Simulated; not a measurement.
# Angle-resolved view of the (111) face of fcc Pd (6-atom slab)

How far below the vacuum do the levels of the (111) face of fcc Pd (6-atom slab) lie, and where along the normal do they sit?

Method: DFT, PBE, plane-wave PAW, default files, scalar-relativistic, in the first sound run; inputs show where later runs differ.

**1. The starting structure**

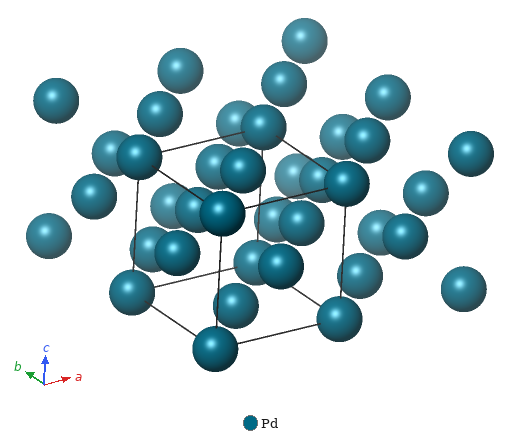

The starting structure, seen from a free direction (palladium blue). 2×2×1 cells are drawn. This picture shows the conventional cell, with its axes. Some periodic images of atoms are drawn too.

**2. The crystal that the slab is cut from**

The crystal itself, as given and without relaxation, is the reference for what the surface changes.

input.yaml reads:

```yaml
crystal:
  lattice:
    - [0.0, 1.9465, 1.9465]
    - [1.9465, 0.0, 1.9465]
    - [1.9465, 1.9465, 0.0]
  atoms:
    - { symbol: Pd, position: [0.0, 0.0, 0.0] }
kpoints:
  mp_grid: { grid: [18, 18, 18] }
scf:
  occupations: { method: fermi_dirac, width: 0.05 }
  n_extra_bands: 12
hamiltonian:
  xc: pbe
  pseudopotentials: { kind: paw }
output:
  forces: true
  stress: true
  efg: { contact_densities: true }
  dos:
    projected: true
    de: 0.05
    e_range: [-30, 12]
    nscf_kmesh: { grid: [24, 24, 24] }
```

The run is started by

```
dft run input.yaml --threads 2 --pin off --max-ram 6144MiB --backend cpu --events-out ev --progress --plain --runs-dir out
```

Numbers of over 12 decimals in the logs are rounded to 6 here.

Log:

```text
scf.n_extra_bands = 12 over 9 filled bands (N_el = 18.0): the run solves 21 bands
Pd: output.efg is read without spin–orbit coupling, which moves field gradients at and beside such atoms by some per cent and up to a factor of two; PAW files take it under magnetization.noncollinear and magnetization.spin_orbit
Engine: dft, aarch64-unknown-linux-gnu
Pseudopotentials: kind: paw
Pseudopotential: Pd, paw, valence charge 18, recommended cutoff 420 eV (normal), Pd.paw
Functional definition: PBE
  parameter kappa = 0.804
  parameter beta = 0.066725
  exchange = pbe_x(kappa = kappa, mu = beta*pi^2/3)
  correlation = pbe_c(beta = beta)
Crystal: 1 atoms, lattice volume = 14.750 Å³
Basis set: ecut = 420 eV, 283 PW (Γ), exchange–correlation on 40×40×40 points (8 copies of the dense FFT grid, shifted against one another)
Bands: 21, of which v1, the nominal top of the filled ones, is band 9 counted from 1 (8 counted from 0)
Symmetry: 48 space group operations
Space group: Fm-3m (ITA 225), of the structure as read, at distance tolerance 2.5e-5 Å
k-points: 195 of 5832
Non-local potential: Pd, projectors of the file, l = 0: 2, l = 1: 2, l = 2: 2, l = 3: 1
PAW form: soft (Blöchl's): semilocal exchange-correlation on the pseudo side does not see the compensation charge
PAW one-centre angular grid: Pd, 590 points (default); XC on 64 Gauss nodes
Initial density: superposition of atomic densities (neutral atoms: chi_scale 0, normalization atom), corrected by the library's trained network
Initial wavefunctions: pseudopotential atomic-orbital guess
Functional: x = pbe(κ = 0.804, μ = 0.219515), c = pbe(β = 0.066725)
SCF iter   1: F=—  HF=-6972.849435 eV  |F-HF|=—  |Δ(HF+E_count)|=         —  Δρ=4.26e-3  dr2=1.60e-3  ethr=1.77e-3  ⟨swp⟩=5.4  Hψ=20365  notcnv=0  defer=604
preconditioner: auto → none  [metal: Δε(μ)=0.008 eV  Ē_g=27.953 eV  σ=0.050 eV  W_gap=0.04  n_scr=8 (ndim 8)  ℏωp=30.6 eV  f_vac=0.000  D(μ)=2.25/eV (n_scr^D=26)  sad-step TF]
SCF iter   2: F=—  HF=-6972.849257 eV  |F-HF|=—  |Δ(HF+E_count)|=   1.78e-4  Δρ=1.89e-3  dr2=1.77e-4  ethr=8.91e-6  ⟨swp⟩=1.3  Hψ=5729  notcnv=0  defer=1047
SCF iter   3: F=—  HF=-6972.849343 eV  |F-HF|=—  |Δ(HF+E_count)|=   8.69e-5  Δρ=5.41e-4  dr2=2.23e-5  ethr=9.86e-7  ⟨swp⟩=1.0  Hψ=2851  notcnv=0  defer=1047
SCF iter   4: F=—  HF=-6972.849348 eV  |F-HF|=—  |Δ(HF+E_count)|=   4.94e-6  Δρ=5.60e-5  dr2=1.63e-7  ethr=1.24e-7  ⟨swp⟩=2.4  Hψ=3818  notcnv=0  defer=1047
iter 5 did not close the SCF: its close was put off for the readings that it lacked (scf_convergence_deferred on its scf_iter line)
SCF iter   5: F=-6972.849349 eV  HF=-6972.849349 eV  |F-HF|=3.80e-9  |Δ(HF+E_count)|=   1.26e-7  Δρ=8.00e-6  dr2=6.60e-9  ethr=9.08e-10  ⟨swp⟩=2.2  Hψ=4459  notcnv=0  defer=1047
SCF iter   6: F=-6972.849349 eV  HF=-6972.849349 eV  |F-HF|=6.28e-11  |Δ(HF+E_count)|=   1.53e-9  Δρ=1.40e-6  dr2=1.53e-10  ethr=3.66e-11  ⟨swp⟩=7.1  Hψ=17454  notcnv=0
SCF 1 converged in 6 iterations: F = -6972.849349 eV  dr2 = 1.53e-10
  greatest PAW one-centre occupation: 0.999 electrons in one spin orbital (limit 2), on the Pd atom at site 0 (counted from 0), in its partial waves of l = 0
NSCF: frozen V_eff on 413 k-points
SCF converged after 6 iterations
Free energy (F): -6972.849349 eV
Harris-Foulkes:  -6972.849349 eV  (|F-HF|=6.28e-11)
Internal energy: -6972.831296 eV  (E = F + TS)
E sigma→0 (E₀):  -6972.840322 eV
Entropy (-TS):   -0.018053 eV (-18.053 meV/atom)
Fermi energy:    19.821752 eV
--- Per-component energies (eV) ---
  E_band       = -136.409495
  E_kinetic    = 514.030201
  E_local      = -1748.862032  (includes V_loc(G=0)·N_el)
  E_nonlocal   = 217.106812
  E_hartree    = 711.316569
  E_xc         = -168.899116
  E_vxc        = -211.936504  (∫ρ·V_xc dr)
  E_paw        = -3750.207521  (= ΣΔE_a)
  E_vpaw       = -329.381899  (= ΣTr[D̂ρ^β])
  E_aug_tail   = 0.000238  (compensation charges beyond the density's cutoff)
  E_ewald      = -2747.316447
  E_smearing   = -0.018053  (= −TS)
  E_closure    = -0.000000  (closes the sum)
  Σ components = -6972.849349   (vs F -6972.849349, Δ=0.00e0)
--- Forces (eV/Å), atoms counted from 1 ---
  atom   1  Pd     0.00000000     0.00000000    -0.00000000
  max |Σ_I F_I| component: 5.55e-32 eV/Å
--- Stress (GPa, compression-positive) ---
        7.092858      -0.000000       0.000000
        0.000000       7.092858       0.000000
       -0.000000      -0.000000       7.092858
  P = ⅓ Tr σ = 7.0929 GPa (70.929 kbar)
--- PAW observables at the nuclei: V_zz in 10²¹ V/m², potentials from the cell's mean, atoms counted from 1 ---
  atom   1  Pd V_zz =    +0.000000   η = 0.0000   by run symmetry: forbidden
            electrostatic potential = -7255.784630 V   contact ρ = 865655.021543 e/Å³
--- Band table (eV; the first three rows and the last of 195) ---
  k-point 0: bands = [... 5 lower, 16.9754, 16.9754, 16.9754, 18.5876, 18.5876, 36.8386, 41.5460, 41.5460, ... 8 higher]
  k-point 1: bands = [... 5 lower, 16.9351, 17.0148, 17.0148, 18.5685, 18.5685, 36.9588, 40.8237, 41.6769, ... 8 higher]
  k-point 2: bands = [... 5 lower, 16.8347, 17.1174, 17.1174, 18.5286, 18.5286, 37.2319, 39.3326, 42.0496, ... 8 higher]
  k-point 194: bands = [... 5 lower, 16.0773, 16.8223, 18.5436, 20.1133, 27.9768, 29.4614, 30.1782, 31.4541, ... 8 higher]
```

The job ended after 4.5 s (2 threads of Arm Neoverse V1, shared host; peak memory 0.35 GiB; 8.4 s of CPU time).

The column dr2 measures how far the density is from self-consistency, as an energy; F and HF (Harris–Foulkes) agree once it is small.

This step gave:

```yaml
free_energy: -6972.8493 eV
energy_at_zero_smearing: -6972.8403 eV
smearing_term_ts: 0.01805 eV
fermi_energy: 19.82 eV
symmetry_operations: 48
pressure: 7.093 GPa
zero_of_energy: Fermi level
share_of_occupied_states_in_no_projected_shell: 0.063 of the occupied states in the window
dos_at_the_fermi_level: 2.371 states/eV/cell
```

The spectra weight each projected shell by its atomic cross section (Dirac–Hartree–Slater) and angular factor, for linear light with the analyser at 54.7° from the polarisation. Broadening, on top of any smearing of the DOS itself: a Gaussian of 0.3 eV and a Lorentzian of 0.1 eV plus 0 times the binding energy (full widths), Fermi edge at 300 K. Curves are cut 10 eV under the photon energy, above any shell that the free atom's threshold puts out of reach, or at the lower edge of the window: 8.7 eV at 21.2 eV, 8.7 eV at 60 eV, 8.7 eV at 1486.7 eV, 8.7 eV at 5414.7 eV and 8.7 eV at 9251.7 eV. Dipole terms alone, which is rough above 3 keV; no background, satellites or final-state effects.

How the area divides among the shells (%):

```
shell  21.2 eV  60 eV  1486.7 eV  5414.7 eV  9251.7 eV
Pd 4d     99.9  100.0       99.7       99.1       98.4
```

At this lattice the functional leaves a pressure of 7.1 GPa, which widens the bands against the functional's own equilibrium. At the Fermi level the DOS is 2.37 states/eV a cell, and on the broadened curves Pd 4d holds 96 % of the total there.

**3. Relaxation**

System of this step: Pd. The cell holds 6 atoms: 6 Pd. Cell: a = 2.753 Å, b = 2.753 Å, c = 24.238 Å, α = 90.0°, β = 90.0°, γ = 60.0°. It derives from Pd. How the cell was made: stoichiometric; both faces alike. Regions: L1, 1 atom (1 Pd); L2, 1 atom (1 Pd); L3, 1 atom (1 Pd); mid, 1 atom (1 Pd); rest, 2 atoms (2 Pd). Vacuum lies along c.

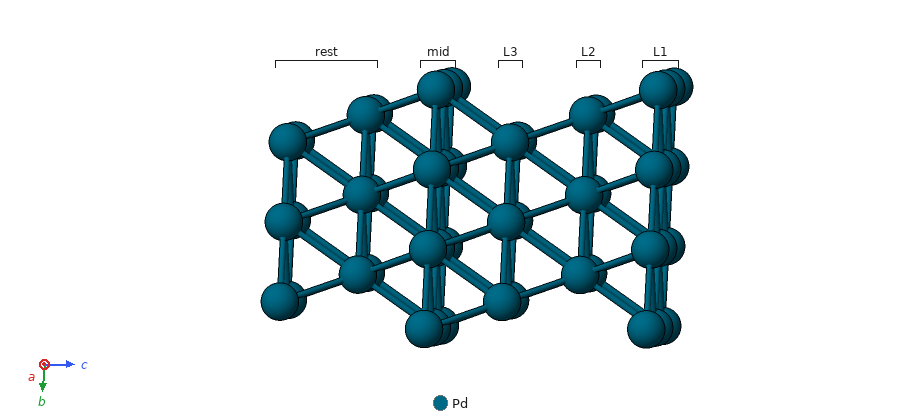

The cell of this step (palladium blue). 2×3×1 cells are drawn. Some periodic images of atoms are drawn too.

Levels and vacuum steps follow bond lengths, so the atoms are relaxed first. 2 atoms are held to stand for the bulk.

input.yaml reads:

```yaml
crystal:
  lattice:
    - [2.7527666992, 0.0, 0.0]
    - [1.3763833496, 2.3839658922, 0.0]
    - [0.0, 0.0, 24.2381229898]
  atoms:
    - { symbol: Pd, position: [0.0, 0.0, 0.731827419] }
    - { symbol: Pd, position: [0.333333333, 0.333333333, 0.639096451] }
    - { symbol: Pd, position: [0.666666667, 0.666666667, 0.546365484] }
    - { symbol: Pd, position: [0.0, 0.0, 0.453634516] }
    - { symbol: Pd, position: [0.333333333, 0.333333333, 0.360903549] }
    - { symbol: Pd, position: [0.666666667, 0.666666667, 0.268172581] }
kpoints:
  mp_grid: { grid: [12, 12, 1] }
scf:
  occupations: { method: fermi_dirac, width: 0.05 }
  n_extra_bands: 8
hamiltonian:
  xc: pbe
  pseudopotentials: { kind: paw }
output:
  forces: true
  write_potential: true
  volumetric_format: []
relax:
  f_tol: 0.03
  max_steps: 45
  constraints: [{ sites: [2, 3] }]
```

Log:

```text
[...]
Crystal: 6 atoms, lattice volume = 159.063 Å³
Basis set: ecut = 420 eV, 3135 PW (Γ), exchange–correlation on 40×40×360 points (8 copies of the dense FFT grid, shifted against one another)
Bands: 62, of which v1, the nominal top of the filled ones, is band 54 counted from 1 (53 counted from 0)
Symmetry: 12 space group operations
[...]
k-points: 19 of 144
[...]
SCF iter   1: F=—  HF=-41836.053285 eV  |F-HF|=—  |Δ(HF+E_count)|=         —  Δρ=1.68e-2  dr2=5.30e0  ethr=1.77e-3  ⟨swp⟩=7.4  Hψ=4512  notcnv=0  defer=1
[...]
SCF iter   8: F=-41836.001128 eV  HF=-41836.001146 eV  |F-HF|=1.83e-5  |Δ(HF+E_count)|=   2.34e-6  Δρ=6.87e-5  dr2=1.99e-5  ethr=2.08e-8  ⟨swp⟩=12.4  Hψ=10673  notcnv=0
SCF 1 converged in 8 iterations: F = -41836.001128 eV  dr2 = 1.99e-5
[...]
relax step   1: F+E_penalty+E_count = -41836.00112764 eV  Δ(F+E_penalty+E_count) = +0.000e0 eV  max|allowed force component| = 3.301e-1 eV/Å  Δτ_max = 0.0000 Å  (8 SCF iters, dr2 threshold 2.25e-5 eV, accepted)
[...]
iter 1 solved again at ethr=2.72e-4 eV; its pass at ethr=3.10e-3 eV (dr2=2.94e-1 eV) is discarded
[...]
SCF iter   8: F=-41836.027920 eV  HF=-41836.027922 eV  |F-HF|=1.91e-6  |Δ(HF+E_count)|=   1.79e-7  Δρ=2.03e-5  dr2=2.40e-6  ethr=6.31e-9  ⟨swp⟩=11.0  Hψ=9435  notcnv=0
SCF 2 converged in 8 iterations: F = -41836.027920 eV  dr2 = 2.40e-6
relax step   2: F+E_penalty+E_count = -41836.02792011 eV  Δ(F+E_penalty+E_count) = -2.679e-2 eV  max|allowed force component| = 1.217e-1 eV/Å  Δτ_max = 0.1524 Å  (8 SCF iters, dr2 threshold 6.81e-6 eV, accepted)
SCF iter   1: F=—  HF=-41836.039699 eV  |F-HF|=—  |Δ(HF+E_count)|=         —  Δρ=5.12e-3  dr2=5.58e-2  ethr=2.18e-4  ⟨swp⟩=4.7  Hψ=2773  notcnv=0  defer=21
[...]
SCF iter   9: F=-41836.032180 eV  HF=-41836.032181 eV  |F-HF|=1.61e-7  |Δ(HF+E_count)|=   1.08e-7  Δρ=5.62e-6  dr2=2.21e-7  ethr=8.57e-10  ⟨swp⟩=10.2  Hψ=8785  notcnv=0
SCF 3 converged in 9 iterations: F = -41836.032180 eV  dr2 = 2.21e-7
relax step   3: F+E_penalty+E_count = -41836.03218035 eV  Δ(F+E_penalty+E_count) = -4.260e-3 eV  max|allowed force component| = 1.137e-2 eV/Å  Δτ_max = 0.0447 Å  (9 SCF iters, dr2 threshold 9.25e-7 eV, accepted)
[...]
SCF iter   2: F=-41836.032180 eV  HF=-41836.032181 eV  |F-HF|=7.91e-8  |Δ(HF+E_count)|=   4.51e-6  Δρ=5.81e-6  dr2=9.06e-8  ethr=9.26e-11  ⟨swp⟩=8.1  Hψ=8519  notcnv=0
SCF 4 converged in 2 iterations: F = -41836.032180 eV  dr2 = 9.06e-8
relax step   4: F+E_penalty+E_count = -41836.03218048 eV  Δ(F+E_penalty+E_count) = -1.329e-7 eV  max|allowed force component| = 1.115e-2 eV/Å  Δτ_max = 0.0000 Å  (2 SCF iters, accepted)
NSCF: frozen V_eff on 19 k-points
the band table was solved once a step of the walk had ended and its energy, with any forces and stress, was formed, with the checks that follow a solve (5599 applications of the Hamiltonian). They found nothing against the state; the energy, forces and stress were not computed again (output.eigenvalues in the input reference)
WARN: The output density's exchange-correlation potential varies sharply where the density is thin. Do not read a vacuum level from v_tot or v_xc, or from such a field of the output density. On a cell that repeats whose density bears no net charge and no dipole along the vacuum's axis use v_es (v_loc + v_h of the components); under efield.dipole_correction with no amplitude use v_es + v_field, which holds any externa [...]
SCF converged after 2 iterations
Free energy (F): -41836.032180 eV
[...]
Internal energy: -41835.910840 eV  (E = F + TS)
E sigma→0 (E₀):  -41835.971510 eV
Entropy (-TS):   -0.121341 eV (-20.223 meV/atom)
Fermi energy:    8.684996 eV
[...]
--- Forces (eV/Å), atoms counted from 1 ---
  atom   1  Pd     0.00000000     0.00000000     0.01115443
  atom   2  Pd     0.00000000     0.00000000    -0.00774537
  atom   3  Pd    -0.00000000     0.00000000     0.25735079
  atom   4  Pd    -0.00000000    -0.00000000    -0.25735079
  atom   5  Pd     0.00000000    -0.00000000     0.00774537
  atom   6  Pd     0.00000000     0.00000000    -0.01115443
  max |Σ_I F_I| component: 1.73e-17 eV/Å
--- Band table (eV; the first three rows and the last of 19) ---
  k-point 0: bands = [... 50 lower, 7.7894, 7.7894, 7.9107, 8.1461, 8.1461, 8.4652, 8.4652, 8.6201, ... 4 higher]
  k-point 1: bands = [... 50 lower, 7.5900, 7.7890, 7.8599, 8.0237, 8.1450, 8.2267, 8.4668, 8.6294, ... 4 higher]
  k-point 2: bands = [... 50 lower, 7.4668, 7.5447, 7.7907, 7.9110, 8.1359, 8.4665, 8.6515, 8.7069, ... 4 higher]
  k-point 18: bands = [... 50 lower, 8.3343, 8.4710, 8.4710, 8.5211, 14.8772, 14.9190, 14.9190, 15.3364, ... 4 higher]
--- Relaxed structure (4 steps of the walk, 4 accepted, 0 SCFs on fresh bases) ---
  F+E_penalty+E_count = -41836.03218048 eV   max|allowed force component| = 1.115e-2 eV/Å
  atoms:
    - { symbol: Pd, position: [0, 0, 0.736270] }
    - { symbol: Pd, position: [0.333333, 0.333333, 0.641014] }
    - { symbol: Pd, position: [0.666667, 0.666667, 0.546365] }
    - { symbol: Pd, position: [0.0, 0.0, 0.453635] }
    - { symbol: Pd, position: [0.333333, 0.333333, 0.358986] }
    - { symbol: Pd, position: [0.666667, 0.666667, 0.263730] }
```

It took 19 s on 2 threads; peak memory 0.49 GiB.

Relaxation path:

```
step  energy less that of the first step (eV)  largest force component (eV/Å)
   1                                   0.0000                          0.3301
   2                                  -0.0268                          0.1217
   3                                  -0.0311                          0.0114
   4                                  -0.0311                          0.0112
```

Forces are held to the 12 operations that the run works with; a distortion that breaks them can't arise in this run.

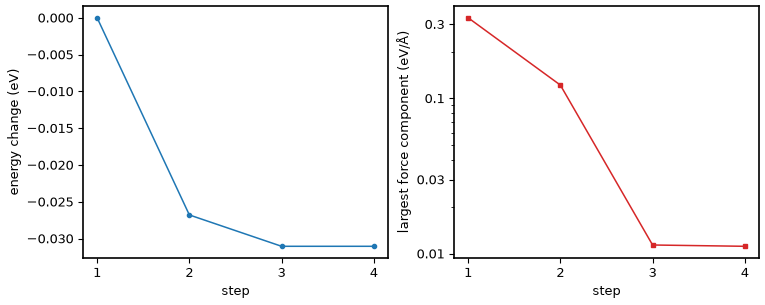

Energy and largest force along the relaxation.

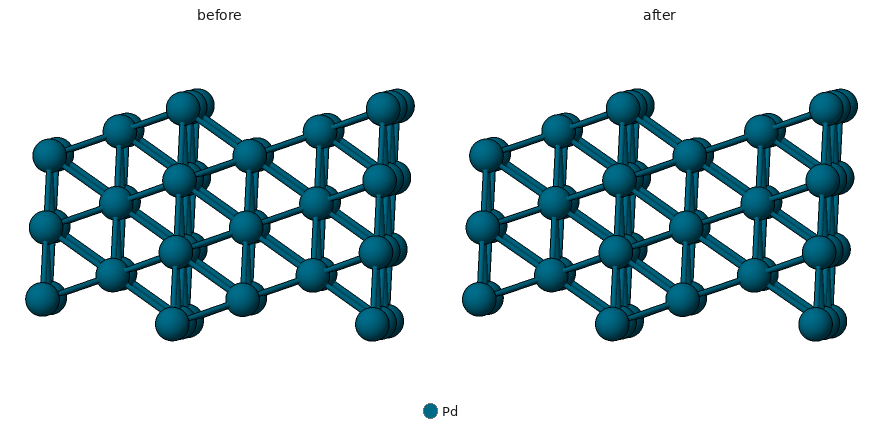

The structure before and after the relaxation, drawn at the same scale.

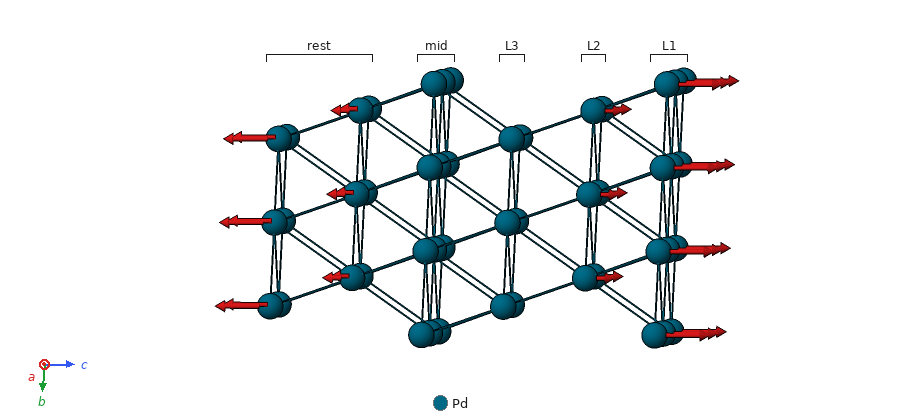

Displacements in the relaxation, exaggerated; the longest in the cell stands for 0.11 Å. 2×3×1 cells are drawn. Some periodic images of atoms are drawn too.

The atoms that moved most (Å):

```
atom     dx     dy      dz  length
 Pd6  0.000  0.000  -0.108   0.108
 Pd1  0.000  0.000   0.108   0.108
 Pd5  0.000  0.000  -0.046   0.046
 Pd2  0.000  0.000   0.046   0.046
```

This step gave:

| Quantity | Value |
| --- | --- |
| free energy | -41836.0322 eV |
| energy at zero smearing | -41835.9715 eV |
| smearing term TS | 0.1213 eV |
| Fermi energy | 8.685 eV |
| symmetry operations | 12 |
| work function, upper face | 5.240 eV |
| work function, lower face | 5.240 eV |

The relaxation ends 5.2 meV an atom lower, with a largest force component of 0.011 eV/Å on the free atoms.

[end of part 1 of 3]

[Logs are printed without paths, hosts, clocks, repeated set-up lines and the standing remarks that a program may print on its own settings, such as how far it seeks lower states.]

[Hosts, paths, dates, database ids (printed as entryN), source tags and the programs' standing remarks are cut or masked in the printed files.]

[Maps of the electrostatic potential energy from the program leave out the sawtooth potential of an applied field or a dipole correction, so their vacuum need not be flat; work functions include it.]
